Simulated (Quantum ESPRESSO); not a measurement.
# ZnS (F-43m): modes at Γ and the response to a field

Which modes does ZnS (F-43m) have at the zone centre?

Main program and level: Quantum ESPRESSO 7.5; DFT LDA, scalar-relativistic, plane waves, JTH PAW pseudopotentials.

The database entry behind the starting cell differs from later determinations by our own check (about 0.1 % short), so it need not match the best structure at ambient conditions.

### 1. The starting structure

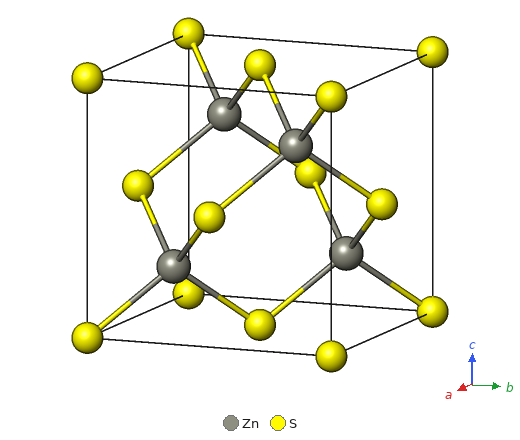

The cell as given, from a free direction (zinc grey, sulfur yellow). This picture shows the conventional cell, with its axes. Bonds to atoms that aren't drawn are left out. Some periodic images of atoms are drawn too.

### 2. A first look

A cheap run with smearing and empty bands tells whether the crystal has a gap, which decides between fixed occupations and smearing later on.

probe.in reads:

```
 &control
    calculation='scf',
    prefix='x',
    outdir='./tmp',
    pseudo_dir='./pseudo',
    tprnfor=.true.,
    tstress=.true.,
    verbosity='high',
 /
 &system
    ibrav=2,
    celldm(1)=10.21207998,
    nat=2,
    ntyp=2,
    ecutwfc=60.0,
    ecutrho=480.0,
    occupations='smearing',
    smearing='gaussian',
    degauss=0.01,
 /
 &electrons
    conv_thr=1.0d-07,
    mixing_beta=0.7,
    electron_maxstep=100,
 /
ATOMIC_SPECIES
 Zn     65.3800  Zn.upf
 S      32.0600  S.upf
ATOMIC_POSITIONS crystal
 Zn     0.250000000   0.250000000   0.250000000
 S      0.000000000   0.000000000   0.000000000
K_POINTS automatic
 6 6 6 0 0 0
```

Command:

```
> OMP_NUM_THREADS=1 mpirun -n 4 pw.x -nk 4 -in probe.in > probe.out
```

What it wrote:

```text
[banners, grids, parts of the stress and lines that vanish by symmetry left out]
Program PWSCF v.7.5
     file Zn.upf: wavefunction(s)  0S 0P 0P 3D 0D renormalized
     file S.upf: wavefunction(s)  3S 0S 3P 0P renormalized
[...]
kinetic-energy cutoff     =      60.0000  Ry
     charge density cutoff     =     480.0000  Ry
     scf convergence threshold =      1.0E-07
[...]
Exchange-correlation= SLA PW NOGX NOGC
                           (   1   4   0   0   0   0   0)
[...]
24 Sym. Ops. (no inversion) found
[...]
(     0          1          0      )
                  (     0          0          1      )
[...]
(  0.0000000  1.0000000  0.0000000 )
                  (  0.0000000  0.0000000  1.0000000 )
[...]
(     1          0         -1      )
                  (     0          0         -1      )
[...]
(  0.0000000  1.0000000  0.0000000 )
[...]
(    -1          0          1      )
                  (    -1          0          0      )
[...]
(  0.0000000  0.0000000  1.0000000 )
                  (  0.0000000 -1.0000000  0.0000000 )
[...]
number of k points=    16  Gaussian smearing, width (Ry)=  0.0100
[...]
End of self-consistent calculation
[...]
the Fermi energy is     7.2217 ev
!    total energy              =    -302.44043616 Ry
[...]
convergence has been achieved in   8 iterations
[...]
atom    1 type  1   force =     0.00000000    0.00000000    0.00000000
     atom    2 type  2   force =     0.00000000    0.00000000    0.00000000
[...]
Total force =     0.000000     Total SCF correction =     0.000000
[...]
total   stress  (Ry/bohr**3)                   (kbar)     P=      -49.75
[...]
XML data file, charge density, pseudopotentials, collected wavefunctions

   JOB DONE.
```

Elapsed: 4.4 s, on 4 MPI ranks of Intel Xeon Platinum 8375C at 2.90GHz (Ice Lake), shared host.

Numbers from this step:

- volume per atom: 19.73 Å³
- pressure: -4.975 GPa
- gap on the k-mesh: 1.845 eV

A gap of 1.8 eV opens on this mesh, so the crystal is taken as an insulator; the start stands at -5.0 GPa.

### 3. Relaxing the cell and atoms

The relaxation runs at a cutoff a fifth above that of the response, since stress converges more slowly with the basis than frequencies do. Forces and stress are brought to rest with tight thresholds.

relax.in reads:

```
 &control
    calculation='vc-relax',
    prefix='x',
    outdir='./tmp',
    pseudo_dir='./pseudo',
    tprnfor=.true.,
    tstress=.true.,
    forc_conv_thr=2.0d-05,
    etot_conv_thr=1.0d-07,
    nstep=40,
 /
 &system
    ibrav=2,
    celldm(1)=10.21207998,
    nat=2,
    ntyp=2,
    ecutwfc=72,
    ecutrho=576.0,
    occupations='fixed',
    nbnd=11,
 /
 &electrons
    conv_thr=1.0d-11,
    mixing_beta=0.7,
    electron_maxstep=100,
 /
 &ions
 /
 &cell
    press_conv_thr=0.2,
 /
ATOMIC_SPECIES
 Zn     65.3800  Zn.upf
 S      32.0600  S.upf
ATOMIC_POSITIONS crystal
 Zn     0.250000000   0.250000000   0.250000000
 S      0.000000000   0.000000000   0.000000000
K_POINTS automatic
 8 8 8 0 0 0
```

Command:

```
> OMP_NUM_THREADS=1 mpirun -n 4 pw.x -nk 4 -in relax.in > relax.out
```

What it wrote:

```text
[banners, grids, parts of the stress and lines that vanish by symmetry left out]
[banner, memory and clock lines left out]
Program PWSCF v.7.5

[...]
kinetic-energy cutoff     =      72.0000  Ry
     charge density cutoff     =     576.0000  Ry
     scf convergence threshold =      1.0E-11
[...]
energy convergence thresh.=      1.0E-07
     force convergence thresh. =      2.0E-05
     press convergence thresh. =      2.0E-01
     Exchange-correlation= SLA PW NOGX NOGC
                           (   1   4   0   0   0   0   0)
[...]
24 Sym. Ops. (no inversion) found
[...]
number of k points=    29
[...]
End of self-consistent calculation
[...]
highest occupied, lowest unoccupied level (ev):     6.1952    8.0423
!    total energy              =    -302.44085371 Ry
[...]
convergence has been achieved in  10 iterations
[...]
atom    1 type  1   force =     0.00000000    0.00000000    0.00000000
     atom    2 type  2   force =     0.00000000    0.00000000    0.00000000
     Total force =     0.000000     Total SCF correction =     0.000000
[...]
total   stress  (Ry/bohr**3)                   (kbar)     P=      -46.67
[...]
number of bfgs steps    =   0
[...]
CELL_PARAMETERS (alat= 10.21207998)
[...]
ATOMIC_POSITIONS (crystal)
Zn               0.2500000000        0.2500000000        0.2500000000
S                0.0000000000        0.0000000000        0.0000000000
[...]
New effective cutoffs (rho, wfc):  583.11   73.15
[...]
End of self-consistent calculation
[...]
highest occupied, lowest unoccupied level (ev):     6.5269    8.4790
!    total energy              =    -302.44250059 Ry
[...]
convergence has been achieved in  26 iterations
[...]
atom    1 type  1   force =    -0.00000000   -0.00000000    0.00000000
     atom    2 type  2   force =     0.00000000    0.00000000   -0.00000000
     Total force =     0.000000     Total SCF correction =     0.000000
[...]
total   stress  (Ry/bohr**3)                   (kbar)     P=      -30.07
[...]
number of bfgs steps    =   1
[...]
CELL_PARAMETERS (alat= 10.21207998)
[...]
ATOMIC_POSITIONS (crystal)
Zn               0.2500000000        0.2500000000        0.2500000000
S               -0.0000000000       -0.0000000000        0.0000000000
[...]
New effective cutoffs (rho, wfc):  597.35   74.94
[...]
End of self-consistent calculation
[...]
highest occupied, lowest unoccupied level (ev):     7.0472    9.1608
!    total energy              =    -302.44351607 Ry
[...]
convergence has been achieved in  26 iterations
[...]
atom    1 type  1   force =     0.00000000    0.00000000    0.00000000
     atom    2 type  2   force =     0.00000000    0.00000000   -0.00000000
     Total force =     0.000000     Total SCF correction =     0.000000
[...]
total   stress  (Ry/bohr**3)                   (kbar)     P=       -1.27
[...]
number of bfgs steps    =   2
[...]
CELL_PARAMETERS (alat= 10.21207998)
[...]
ATOMIC_POSITIONS (crystal)
[...]
New effective cutoffs (rho, wfc):  597.98   75.02
[...]
End of self-consistent calculation
[...]
highest occupied, lowest unoccupied level (ev):     7.0702    9.1910
!    total energy              =    -302.44351768 Ry
[...]
convergence has been achieved in  25 iterations
[...]
atom    1 type  1   force =     0.00000000    0.00000000    0.00000000
     atom    2 type  2   force =     0.00000000    0.00000000    0.00000000
     Total force =     0.000000     Total SCF correction =     0.000000
[...]
total   stress  (Ry/bohr**3)                   (kbar)     P=        0.07
[...]
number of bfgs steps    =   3
[...]
small trust_radius: resetting bfgs history
[...]
CELL_PARAMETERS (alat= 10.21207998)
[...]
ATOMIC_POSITIONS (crystal)
[...]
New effective cutoffs (rho, wfc):  597.96   75.02
[...]
End of self-consistent calculation
[...]
highest occupied, lowest unoccupied level (ev):     7.0697    9.1903
!    total energy              =    -302.44351768 Ry
[...]
convergence has been achieved in  19 iterations
[...]
atom    1 type  1   force =     0.00000000   -0.00000000   -0.00000000
     atom    2 type  2   force =    -0.00000000   -0.00000000    0.00000000
     Total force =     0.000000     Total SCF correction =     0.000000
[...]
total   stress  (Ry/bohr**3)                   (kbar)     P=        0.05
[...]
bfgs converged in   5 scf cycles and   4 bfgs steps
[...]
End of BFGS Geometry Optimization
     Final enthalpy           =    -302.4435176799 Ry
     File ./tmp/x.bfgs deleted, as requested
[...]
CELL_PARAMETERS (alat= 10.21207998)
[...]
ATOMIC_POSITIONS (crystal)
Zn               0.2500000000        0.2500000000        0.2500000000
S               -0.0000000000       -0.0000000000        0.0000000000
[...]
Final scf calculation at the relaxed structure.
[...]
kinetic-energy cutoff     =      72.0000  Ry
     charge density cutoff     =     576.0000  Ry
     scf convergence threshold =      1.0E-13
[...]
press convergence thresh. =      2.0E-01
     Exchange-correlation= SLA PW NOGX NOGC
                           (   1   4   0   0   0   0   0)
[...]
24 Sym. Ops. (no inversion) found
[...]
number of k points=    29
[...]
c_bands:  1 eigenvalues not converged
     c_bands:  5 eigenvalues not converged
[...]
End of self-consistent calculation
[...]
highest occupied, lowest unoccupied level (ev):     7.0697    9.1903
!    total energy              =    -302.44351473 Ry
[...]
convergence has been achieved in  16 iterations
[...]
atom    1 type  1   force =     0.00000000   -0.00000000    0.00000000
     atom    2 type  2   force =    -0.00000000    0.00000000   -0.00000000
     Total force =     0.000000     Total SCF correction =     0.000000
[...]
total   stress  (Ry/bohr**3)                   (kbar)     P=       -0.01
[...]
XML data file, charge density, pseudopotentials, collected wavefunctions
```

Elapsed: 69 s, on 4 MPI ranks; 4.6 min of CPU time.

The steps of the relaxation:

| step | energy less that of the first step (eV) | largest force (eV/Å) | pressure (GPa) | volume (Å³) |
| --- | --- | --- | --- | --- |
| 1 | 0.0000 | 0.0000 | -4.67 | 39.45 |
| 2 | -0.0224 | 0.0000 | -3.01 | 38.52 |
| 3 | -0.0362 | 0.0000 | -0.13 | 37.15 |
| 4 | -0.0362 | 0.0000 | 0.01 | 37.09 |
| 5 | -0.0362 | 0.0000 | 0.01 | 37.10 |
| 6 | -0.0362 | 0.0000 | 0.00 | 37.10 |

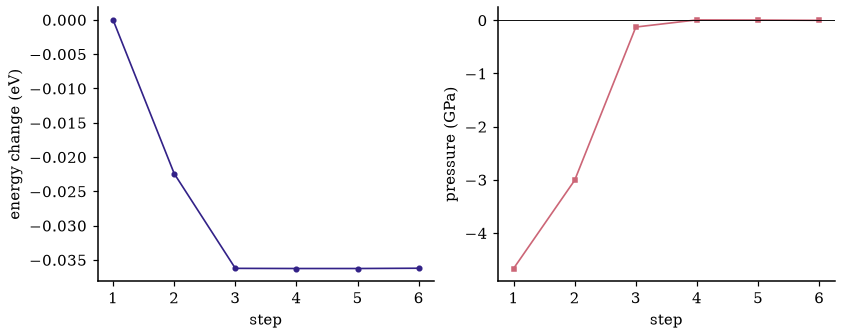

Energy and pressure along the relaxation.

| conventional cell, symmetrised | before | after | change |
| --- | --- | --- | --- |
| a (Å) | 5.404 | 5.294 | -2.0 % |
| b (Å) | 5.404 | 5.294 | -2.0 % |
| c (Å) | 5.404 | 5.294 | -2.0 % |
| volume (Å³/atom) | 19.73 | 18.55 | -6.0 % |

Final coordinates:

```cif
data_structure
_symmetry_space_group_name_H-M 'P 1'
_symmetry_Int_Tables_number 1
_cell_length_a 3.7435
_cell_length_b 3.7435
_cell_length_c 3.7435
_cell_angle_alpha 60.000
_cell_angle_beta 60.000
_cell_angle_gamma 60.000
_cell_volume 37.10
loop_
_atom_site_label
_atom_site_type_symbol
_atom_site_fract_x
_atom_site_fract_y
_atom_site_fract_z
_atom_site_occupancy
Zn1 Zn 0.25000 0.25000 0.25000 1
S2 S 0.00000 0.00000 0.00000 1
```

The last row of the table of steps is pw.x's closing run on a basis chosen anew for the final cell, so its energy can jump.

Numbers from this step:

```yaml
volume_per_atom: 18.55 Å³
pressure: -0.001 GPa
gap_on_the_k_mesh: 2.121 eV
```

The volume changes by -6.0 % from the cell with which this run began.

### 4. Ground state

Perturbation theory inherits every error of the wavefunctions, so the threshold is set near the limit of the arithmetic. With a gap, occupations are fixed, which also allows the response to an electric field.

scf.in reads:

```
 &control
    calculation='scf',
    prefix='x',
    outdir='./tmp',
    pseudo_dir='./pseudo',
    tprnfor=.true.,
    tstress=.true.,
 /
 &system
    ibrav=2,
    celldm(1)=10.00444062,
    nat=2,
    ntyp=2,
    ecutwfc=60.0,
    ecutrho=480.0,
    occupations='fixed',
    nbnd=11,
 /
 &electrons
    conv_thr=1.0d-12,
    mixing_beta=0.7,
    electron_maxstep=100,
 /
ATOMIC_SPECIES
 Zn     65.3800  Zn.upf
 S      32.0600  S.upf
ATOMIC_POSITIONS crystal
 Zn     0.250000000   0.250000000   0.250000000
 S      0.000000000   0.000000000   0.000000000
K_POINTS automatic
 8 8 8 0 0 0
```

Command:

```
> OMP_NUM_THREADS=1 mpirun -n 4 pw.x -nk 4 -in scf.in > scf.out
```

What it wrote:

```text
[banners, grids, parts of the stress and lines that vanish by symmetry left out]
[banner, memory and clock lines left out]
Program PWSCF v.7.5

[...]
kinetic-energy cutoff     =      60.0000  Ry
     charge density cutoff     =     480.0000  Ry
     scf convergence threshold =      1.0E-12
[...]
Exchange-correlation= SLA PW NOGX NOGC
                           (   1   4   0   0   0   0   0)
[...]
24 Sym. Ops. (no inversion) found
[...]
number of k points=    29
[...]
End of self-consistent calculation
[...]
highest occupied, lowest unoccupied level (ev):     7.0699    9.1904
!    total energy              =    -302.44335221 Ry
[...]
convergence has been achieved in  12 iterations
[...]
atom    1 type  1   force =     0.00000000    0.00000000    0.00000000
     atom    2 type  2   force =     0.00000000    0.00000000    0.00000000
     Total force =     0.000000     Total SCF correction =     0.000000
[...]
total   stress  (Ry/bohr**3)                   (kbar)     P=       -0.47
[...]
XML data file, charge density, pseudopotentials, collected wavefunctions
```

It took 6.6 s on 4 MPI ranks.

Read from the output:

- pressure: -0.04700 GPa

The cell stands at -0.047 GPa, close enough for phonons.

(Part 1 of 2 ends here.)

[Host names and launcher messages were left out of these logs when they were recorded.]

[Logs are printed without paths, hosts, clocks, repeated set-up lines and the standing remarks that a program may print on its own settings, such as how far it seeks lower states.]

[Hosts, paths, dates, database ids (printed as entryN), source tags and the programs' standing remarks are cut or masked in the printed files.]
